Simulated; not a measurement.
## Preparing NaI (Fm-3m) as a host crystal

Aim: the runs on the perfect crystal NaI (Fm-3m) that a defect calculation needs first.

Program: an electronic-structure code. Level of theory: plane-wave PAW DFT, PBEsol; relaxation of the host's cell and atoms; PAW set soft_1, in the first sound run; inputs show where later runs differ. Results are calculated unless marked as measured.

## (1) Starting point

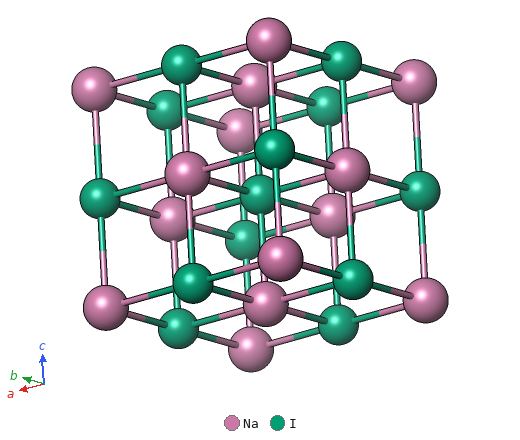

The cell as given, from a free direction (sodium pink, iodine teal). This picture shows the conventional cell, with its axes. Some periodic images of atoms are drawn too.

## (2) Host cell relaxation

Lattice and positions are set free, within the symmetry that the program keeps.

The input, cell/input.yaml:

```yaml
crystal:
  lattice:
    - [0.0, 3.2186567, 3.2186567]
    - [3.2186567, 0.0, 3.2186567]
    - [3.2186567, 3.2186567, 0.0]
  atoms:
    - { symbol: Na, position: [0.0, 0.0, 0.0] }
    - { symbol: I, position: [0.5, 0.5, 0.5] }
basis:
  ecutwfc: 420
  xc_grid: 2
hamiltonian:
  xc: pbesol
  pseudopotentials: { kind: paw, paw: { folder: soft_1 }, xc_functional: pbe }
kpoints:
  mp_grid: { grid: [8, 8, 8] }
scf:
  occupations: { method: fixed }
  max_iter: 100
relax:
  f_tol: 0.005
  max_steps: 60
  cell: {}
output:
  forces: true
  stress: true
checkpoint:
  write: "../cell.run"
  compress: false
  write_wavefunctions: false
  write_every: 100000
```

The run is started by

```sh
> dft run input.yaml --threads 4 --pin off --max-ram 15073MiB --backend cpu --events-out ev --progress --plain --runs-dir out
```

Numbers of over 12 decimals in the logs are rounded to 6 here.

The program printed:

```text
[... repeated set-up lines and file paths are left out, and long positions are rounded to six places ...]
Engine: dft, aarch64-unknown-linux-gnu
Pseudopotentials: kind: paw
Pseudopotential: Na, paw, valence charge 9, recommended cutoff 420 eV (normal), soft_1/Na.paw
Pseudopotential: I, paw, valence charge 17, recommended cutoff 420 eV (normal), soft_1/I.paw
Functional definition: PBEsol
  exchange = pbesol_x
  correlation = pbesol_c
Crystal: 2 atoms, lattice volume = 66.689 Å³
Basis set: ecut = 420 eV, 1291 PW (Γ), exchange–correlation on 64×64×64 points (8 copies of the dense FFT grid, shifted against one another)
Bands: 17, of which v1, the nominal top of the filled ones, is band 13 counted from 1 (12 counted from 0)
Symmetry: 48 space group operations
Space group: Fm-3m (ITA 225), of the structure as read, at distance tolerance 4.1e-5 Å
k-points: 29 of 512
Non-local potential: Na, projectors of the file, l = 0: 3, l = 1: 2, l = 2: 1
Non-local potential: I, projectors of the file, l = 0: 2, l = 1: 2, l = 2: 2, l = 3: 1
PAW form: soft (Blöchl's): semilocal exchange-correlation on the pseudo side does not see the compensation charge
PAW frozen core: Na, regenerated for the run's functional, and the local potential with it (the file was generated under x = pbe(κ = 0.804, μ = 0.219515), c = pbe(β = 0.066725))
PAW frozen core: I, regenerated for the run's functional, and the local potential with it (the file was generated under x = pbe(κ = 0.804, μ = 0.219515), c = pbe(β = 0.066725))
PAW one-centre angular grid: Na, 110 points (default); XC on 64 Gauss nodes
PAW one-centre angular grid: I, 590 points (default); XC on 64 Gauss nodes
Initial density: superposition of atomic densities (chi_scale 0.1, normalization cell, long waves kept (reshape's long-wave potential 0.00 eV rms))
Initial wavefunctions: pseudopotential atomic-orbital guess
Functional: x = pbesol(κ = 0.804, μ = 0.123457), c = pbesol(β = 0.046)
SCF iter   1: F=—  HF=-8911.945522 eV  |F-HF|=—  |Δ(HF+E_count)|=         —  Δρ=6.05e-2  dr2=2.36e0  ethr=3.10e-3  ⟨swp⟩=4.7  Hψ=2327  notcnv=0  defer=52
preconditioner: auto → none  [insulator: Δε(μ)=2.430 eV  Ē_g=9.804 eV  n_scr=14 (ndim 8)  ℏωp=12.9 eV  f_vac=0.005  ε∞_Penn≈2.7]
SCF iter   2: F=—  HF=-8910.789982 eV  |F-HF|=—  |Δ(HF+E_count)|=    1.16e0  Δρ=1.16e-2  dr2=9.71e-2  ethr=3.10e-3  ⟨swp⟩=3.1  Hψ=1297  notcnv=0  defer=44
SCF iter   3: F=—  HF=-8910.775356 eV  |F-HF|=—  |Δ(HF+E_count)|=   1.46e-2  Δρ=4.89e-3  dr2=1.33e-2  ethr=3.74e-4  ⟨swp⟩=2.7  Hψ=828  notcnv=0  defer=52
SCF iter   4: F=—  HF=-8910.778471 eV  |F-HF|=—  |Δ(HF+E_count)|=   3.11e-3  Δρ=1.06e-3  dr2=9.97e-4  ethr=5.10e-5  ⟨swp⟩=2.9  Hψ=971  notcnv=0  defer=55
SCF iter   5: F=—  HF=-8910.778423 eV  |F-HF|=—  |Δ(HF+E_count)|=   4.78e-5  Δρ=1.68e-4  dr2=1.47e-5  ethr=3.84e-6  ⟨swp⟩=3.0  Hψ=906  notcnv=0  defer=53
SCF iter   6: F=—  HF=-8910.778440 eV  |F-HF|=—  |Δ(HF+E_count)|=   1.73e-5  Δρ=1.31e-5  dr2=8.17e-8  ethr=3.85e-10  ⟨swp⟩=4.1  Hψ=2147  notcnv=0
SCF iter   7: F=-8910.778441 eV  HF=-8910.778441 eV  |F-HF|=1.40e-9  |Δ(HF+E_count)|=   1.07e-7  Δρ=1.78e-6  dr2=8.68e-10  ethr=3.14e-10  ⟨swp⟩=2.9  Hψ=1891  notcnv=0
SCF 1 converged in 7 iterations: F = -8910.778441 eV  dr2 = 8.68e-10
  greatest PAW one-centre occupation: 0.999 electrons in one spin orbital (limit 2), on the Na atom at site 0 (counted from 0), in its partial waves of l = 0
relax step   1: F+E_penalty+E_count = -8910.77844060 eV  Δ(F+E_penalty+E_count) = +0.000e0 eV  max|allowed force component| = 1.060e-28 eV/Å  Δτ_max = 0.0000 Å  P = -0.261 GPa  Ω = 66.689 Å³  (7 SCF iters, dr2 threshold 1.00e-7 eV, accepted)
[... the SCF cycles and remarks between the steps are left out from here to the last step ...]
relax step   2: F+E_penalty+E_count = -8910.77911664 eV  Δ(F+E_penalty+E_count) = -6.760e-4 eV  max|allowed force component| = 9.614e-30 eV/Å  Δτ_max = 0.0000 Å  P = -0.136 GPa  Ω = 66.171 Å³  energy of the carried Pulay correction = +3.236e-5 eV  (4 SCF iters, dr2 threshold 1.71e-7 eV, accepted)
relax step   3: F+E_penalty+E_count = -8910.77938171 eV  Δ(F+E_penalty+E_count) = -2.651e-4 eV  max|allowed force component| = 5.022e-29 eV/Å  Δτ_max = 0.0000 Å  P = +0.004 GPa  Ω = 65.616 Å³  energy of the carried Pulay correction = +6.753e-5 eV  (4 SCF iters, dr2 threshold 4.64e-8 eV, accepted)
Initial wavefunctions: pseudopotential atomic-orbital guess (no wavefunctions were taken with the density)
iter 1 solved again at ethr=5.13e-6 eV; its pass at ethr=3.10e-3 eV (dr2=1.33e-3 eV) is discarded
SCF iter   1: F=—  HF=-8910.779297 eV  |F-HF|=—  |Δ(HF+E_count)|=         —  Δρ=1.67e-5  dr2=8.66e-8  ethr=5.13e-6  ⟨swp⟩=2.9  Hψ=3352  notcnv=0  defer=55
eigensolver tolerance schedule: the retry pair's looser diagonalisation over-reported the residual by 15405.28 of it (diagonalisation noise at an unbounded share of the residual, at the tolerance the schedule requests for it); [...]
SCF iter   2: F=—  HF=-8910.779311 eV  |F-HF|=—  |Δ(HF+E_count)|=   1.38e-5  Δρ=1.03e-5  dr2=2.19e-8  ethr=3.33e-10  ⟨swp⟩=4.0  Hψ=1145  notcnv=0  defer=53
SCF iter   3: F=—  HF=-8910.779311 eV  |F-HF|=—  |Δ(HF+E_count)|=   4.01e-9  Δρ=5.44e-6  dr2=5.17e-9  ethr=8.44e-11  ⟨swp⟩=2.0  Hψ=748  notcnv=0  defer=53
SCF iter   4: F=—  HF=-8910.779311 eV  |F-HF|=—  |Δ(HF+E_count)|=   2.79e-9  Δρ=5.28e-7  dr2=5.64e-11  ethr=1.99e-11  ⟨swp⟩=2.3  Hψ=764  notcnv=0  defer=53
SCF iter   5: F=-8910.779311 eV  HF=-8910.779311 eV  |F-HF|=5.46e-12  |Δ(HF+E_count)|=  1.00e-10  Δρ=1.50e-7  dr2=7.68e-12  ethr=1.00e-12  ⟨swp⟩=6.6  Hψ=2123  notcnv=0
SCF 4 converged in 5 iterations: F = -8910.779311 eV  dr2 = 7.68e-12
relax step   4: F+E_penalty+E_count = -8910.77931104 eV  Δ(F+E_penalty+E_count) = +7.068e-5 eV  max|allowed force component| = 3.971e-29 eV/Å  Δτ_max = 0.0000 Å  P = +0.005 GPa  Ω = 65.616 Å³  stress off target by 5.17e-3 GPa  SCF on the basis re-selected at this cell (its energy is not comparable with the rows above)  (5 SCF iters)
basis re-selected at this cell: Δ(F+E_penalty+E_count) = +7.068e-5 eV, ΔP = +0.001 GPa vs the last step (what re-selecting the basis moved, of the pressure what is left beyond the Pulay correction that the steps carried, after the strain that the cell walked [...]
SCF converged after 5 iterations
Free energy (F): -8910.779311 eV
Harris-Foulkes:  -8910.779311 eV  (|F-HF|=5.46e-12)
Internal energy: -8910.779311 eV  (E = F + TS)
E sigma→0 (E₀):  -8910.779311 eV
Fermi energy:    3.262666 eV
--- Per-component energies (eV) ---
  E_band       = -607.105919
  E_kinetic    = 273.097823
  E_local      = -3643.257295  (includes V_loc(G=0)·N_el)
  E_nonlocal   = 397.497037
  E_hartree    = 1476.399735
  E_xc         = -143.720463
  E_vxc        = -158.177918  (∫ρ·V_xc dr)
  E_paw        = -4988.656551  (= ΣΔE_a)
  E_vpaw       = -429.062567  (= ΣTr[D̂ρ^β])
  E_aug_tail   = -0.002432  (compensation charges beyond the density's cutoff)
  E_ewald      = -2282.603994
  E_core_change = 0.466830  (= ΣΔE_core)
  E_smearing   = -0.000000  (= −TS)
  E_closure    = 0.000000  (closes the sum)
  Σ components = -8910.779311   (vs F -8910.779311, Δ=0.00e0)
--- Forces (eV/Å), atoms counted from 1 ---
  atom   1  Na    -0.00000000    -0.00000000    -0.00000000
  atom   2  I      0.00000000    -0.00000000    -0.00000000
  max |Σ_I F_I| component: 7.23e-29 eV/Å
--- Stress (GPa, compression-positive) ---
        0.005168      -0.000000      -0.000000
       -0.000000       0.005168      -0.000000
       -0.000000      -0.000000       0.005168
  P = ⅓ Tr σ = 0.0052 GPa (0.052 kbar)
--- Relaxed structure (3 steps of the walk, 3 accepted, 1 SCFs on fresh bases) ---
  F+E_penalty+E_count = -8910.77931104 eV   max|allowed force component| = 3.971e-29 eV/Å   (the final SCF, on the basis selected at the relaxed cell)
  cell:  # Å, volume = 65.6161 Å³
    - [0, 3.201303, 3.201303]
    - [3.201303, 0, 3.201303]
    - [3.201303, 3.201303, 0]
  atoms:
    - { symbol: Na, position: [0, 0, 0] }
    - { symbol: I, position: [0.500000, 0.500000, 0.500000] }
```

Elapsed: 2.2 s, on 4 threads of Arm Neoverse V1, shared host; peak memory 0.34 GiB.

Relaxation path:

```
step  energy less that of the first step (eV)  largest force component (eV/Å)  pressure (GPa)  volume (Å³)
   1                                   0.0000                          0.0000           -0.26        66.69
   2                                  -0.0007                          0.0000           -0.14        66.17
   3                                  -0.0009                          0.0000            0.00        65.62
  4*                                  -0.0009                          0.0000            0.01        65.62
```

Relaxation steps marked * repeat the geometry before them on a plane-wave basis chosen anew for their cell, so energy and pressure can jump there.

The run keeps the 48 symmetry operations that it works with, so distortions that break them were not tested.

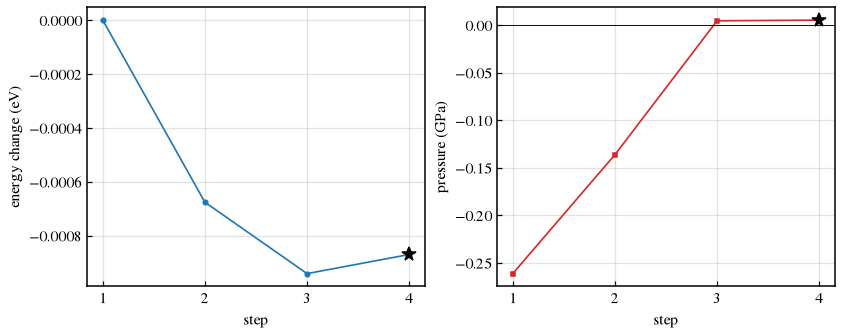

Energy and pressure along the relaxation. Stars mark steps on a basis chosen anew.

```
conventional cell, symmetrised  before  after  change
                         a (Å)   6.437  6.403  -0.5 %
                         b (Å)   6.437  6.403  -0.5 %
                         c (Å)   6.437  6.403  -0.5 %
              volume (Å³/atom)   33.34  32.81  -1.6 %
```

Final coordinates:

```xyz
2
Lattice="0.0000 3.2013 3.2013 3.2013 0.0000 3.2013 3.2013 3.2013 0.0000" Properties=species:S:1:pos:R:3 pbc="T T T"
Na    0.0000    0.0000    0.0000
I     3.2013    3.2013    3.2013
```

Numbers from this step:

```yaml
pressure: 0.005168 GPa
```

The relaxation ends with a pressure of 0.01 GPa.

## (3) Dielectric tensors of the host

The response to a uniform electric field gives the electronic dielectric tensor.

This step: plane-wave PAW DFPT, PBEsol; dielectric tensors, Born charges and zone-centre modes of the host; PAW set soft_1.

The input, eps/input.yaml:

```yaml
crystal:
  lattice:
    - [0.0, 3.2013026092, 3.2013026092]
    - [3.2013026092, 0.0, 3.2013026092]
    - [3.2013026092, 3.2013026092, 0.0]
  atoms:
    - { symbol: Na, position: [0.0, 0.0, 0.0] }
    - { symbol: I, position: [0.5, 0.5, 0.5] }
basis:
  ecutwfc: 420
hamiltonian:
  xc: pbesol
  pseudopotentials: { kind: paw, paw: { folder: soft_1 }, xc_functional: pbe }
kpoints:
  mp_grid: { grid: [7, 7, 7] }
scf:
  occupations: { method: fixed }
  max_iter: 100
phonons:
  method: dfpt
  dielectric: true
  rigid_motions: translations
```

The program printed:

```text
[...]
Crystal: 2 atoms, lattice volume = 65.616 Å³
Basis set: ecut = 420 eV, 1243 PW (Γ), exchange–correlation on 64×64×64 points (8 copies of the dense FFT grid, shifted against one another)
Bands: 17, of which v1, the nominal top of the filled ones, is band 13 counted from 1 (12 counted from 0)
Symmetry: 48 space group operations
k-points: 40 of 343 (irreducible under 8 space group operations, time reversal used)
[...]
SCF iter   1: F=—  HF=-8911.944874 eV  |F-HF|=—  |Δ(HF+E_count)|=         —  Δρ=6.10e-2  dr2=2.35e0  ethr=3.10e-3  ⟨swp⟩=4.7  Hψ=3206  notcnv=0  defer=72
[...]
SCF iter   8: F=-8910.779281 eV  HF=-8910.779281 eV  |F-HF|=9.09e-12  |Δ(HF+E_count)|=   1.29e-9  Δρ=1.75e-7  dr2=3.75e-11  ethr=1.00e-12  ⟨swp⟩=12.2  Hψ=5001  notcnv=0
SCF 1 converged in 8 iterations: F = -8910.779281 eV  dr2 = 3.75e-11
[...]
NSCF: frozen V_eff on 5 k-points
DFPT response loops at Γ: preconditioner auto → none (the input reference at scf.mixing.eps_inf says where Resta's filter doesn't serve); β = 0.50; Broyden in place of MSR1
── the response to a field inside a basis, on 8×8×8 k-points: an SCF that follows is theirs, and a resumed run solves both again ──
Bands: 14, of which v1, the nominal top of the filled ones, is band 13 counted from 1 (12 counted from 0)
k-points: 60 of 512 (irreducible under 12 space group operations)
[...]
Eigensolver: Dense (60 Hₖ)
SCF iter   1: F=—  HF=-8910.773278 eV  |F-HF|=—  |Δ(HF+E_count)|=         —  Δρ=8.08e-5  dr2=9.47e-7  ethr=1.00e-1
[...]
SCF iter   3: F=-8910.773282 eV  HF=-8910.773282 eV  |F-HF|=1.91e-8  |Δ(HF+E_count)|=   8.56e-7  Δρ=6.82e-6  dr2=1.56e-8  ethr=7.05e-10
SCF 1 converged in 3 iterations: F = -8910.773282 eV  dr2 = 1.56e-8
[...]
SCF converged after 8 iterations
Free energy (F): -8910.779281 eV
[...]
Internal energy: -8910.779281 eV  (E = F + TS)
E sigma→0 (E₀):  -8910.779281 eV
Fermi energy:    3.262705 eV
[...]
--- Band table (eV; the first three rows and the last of 40) ---
[...]
[... further k-points left out ...]
--- Phonons (Γ-DFPT): 2 representative perturbations + reference, on 40 of 343 k-points (Σ response iterations 7) ---
  k mesh reduced under 8 symmetry operations, with k and −k counted as one. Each operation leaves every solved perturbation unchanged. A smaller set is not considered because the run solves the response to a homogeneous field
  ASR residual: 1.364e-4 → 0.000e0 eV/Å²; symmetrization residual: 4.918e-6 eV/Å²
  ASR residual per site (eV/Å²): 8.43e-6 1.36e-4
  Γ frequencies (cm⁻¹): 0.00 0.00 0.00 118.27 118.27 118.27
  ε∞ (high-frequency dielectric tensor):
        3.476246     0.000000    -0.000000
        0.000000     3.476246    -0.000000
       -0.000000    -0.000000     3.476246
  ε⁰ (static dielectric tensor: ions relaxed, cell fixed):
        7.336915     0.000000     0.000000
        0.000000     7.336915    -0.000000
        0.000000    -0.000000     7.336915
  ε⁰ − ε∞ (ionic part):
        3.860669     0.000000     0.000000
        0.000000     3.860669    -0.000000
        0.000000    -0.000000     3.860669
  softest optical mode at Γ: 118.27 cm⁻¹; the repairs (sum rule, projections) moved no ω² at Γ by more than (0.80 cm⁻¹)²
  Born effective charges Z* (e; rows j = field, columns β = displacement):
    site 0:
         1.18391    0.00000   -0.00000
         0.00000    1.18391   -0.00000
         0.00000   -0.00000    1.18391
    site 1:
        -1.18391   -0.00000    0.00000
        -0.00000   -1.18391    0.00000
        -0.00000    0.00000   -1.18391
  Z* charge neutrality: 6.582e-4 e pre-enforcement
  solved inside a basis spanned on kpoints, on 8×8×8 k-points, its susceptibility summed on 12×12×12: ε∞ is read to err by 8.3e-3, Z* by 1.8e-2 e (field_mesh: kpoints solves on kpoints); Z* is corrected for what the basis lacks
  optical modes at Γ without the LO–TO term, one row a degenerate level:
      ω (cm⁻¹)  modes    IR ((D/Å)²/amu)
        118.27      3             4.9842
  optical modes at Γ + LO–TO along q̂ = [1.0000, 0.0000, 0.0000]:
      ω (cm⁻¹)  modes    IR ((D/Å)²/amu)
        118.27      2             3.3228
        171.82      1             1.6614
  optical modes at Γ + LO–TO along q̂ = [0.0000, 1.0000, 0.0000]:
      ω (cm⁻¹)  modes    IR ((D/Å)²/amu)
        118.27      2             3.3228
        171.82      1             1.6614
  optical modes at Γ + LO–TO along q̂ = [0.0000, 0.0000, 1.0000]:
      ω (cm⁻¹)  modes    IR ((D/Å)²/amu)
        118.27      2             3.3228
        171.82      1             1.6614
```

The job ended after 19 s (4 threads; peak memory 0.53 GiB).

Electronic dielectric tensor:

```
3.48 0.00 0.00
0.00 3.48 0.00
0.00 0.00 3.48
```

Static dielectric tensor:

```
7.34 0.00 0.00
0.00 7.34 0.00
0.00 0.00 7.34
```

The electronic dielectric tensor is isotropic, 3.48. The static dielectric tensor is isotropic, 7.34.

(Part 1 of 2 ends here.)

[Logs are printed without paths, hosts, clocks, repeated set-up lines and the standing remarks that a program may print on its own settings, such as how far it seeks lower states.]

[Hosts, paths, dates, database ids (printed as entryN), source tags and the programs' standing remarks are cut or masked in the printed files.]

[Runs of the host that timed out are not shown.]

[For some hosts the program warned that the k-mesh of the response run may be too coarse for force constants and the static dielectric constant; such warnings are not always shown.]
